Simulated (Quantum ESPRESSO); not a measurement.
# Vibrational modes of Si

Si in the hexagonal space group P6₃/mmc. Drawn are two of the zone-centre modes. The arrows give direction and relative size of each atom's displacement. Modes computed with LDA in Quantum ESPRESSO (a plane-wave cutoff of 435 eV and 9 × 9 × 4 k-points), at the computed lattice constants.

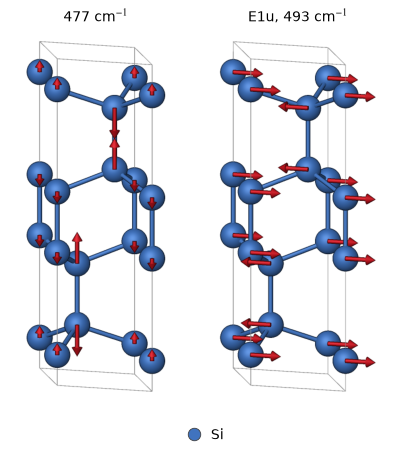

The mode at 477 cm⁻¹. It absorbs no infrared light. The E1u mode at 493 cm⁻¹ is twofold, so the motion can also point elsewhere.

This is not the usual form of Si, which has the space group Fd3̄m.

Wall times in the study that this comes from, which may hold more runs than are used here (LDA, Si, 8 atoms, k-mesh 9×9×4, cutoff 32 Ry), on shared hosts:

| program | run | q-mesh | hardware | wall time |
| --- | --- | --- | --- | --- |
| Quantum ESPRESSO's pw.x | SCF | – | 4 MPI ranks of Arm Neoverse V2 | 13 s |
| Quantum ESPRESSO's ph.x | phonons by linear response | 3×3×1 | 4 MPI ranks of Arm Neoverse V2 | 67 min |
| Quantum ESPRESSO's dynmat.x | zone-centre modes, IR and Raman | – | 1 thread of Arm Neoverse V2 | 0.47 s |

Each time is that of one step. Some steps read the files of earlier runs, which need not all be listed here.

[This study's Quantum ESPRESSO runs used version 7.5.]
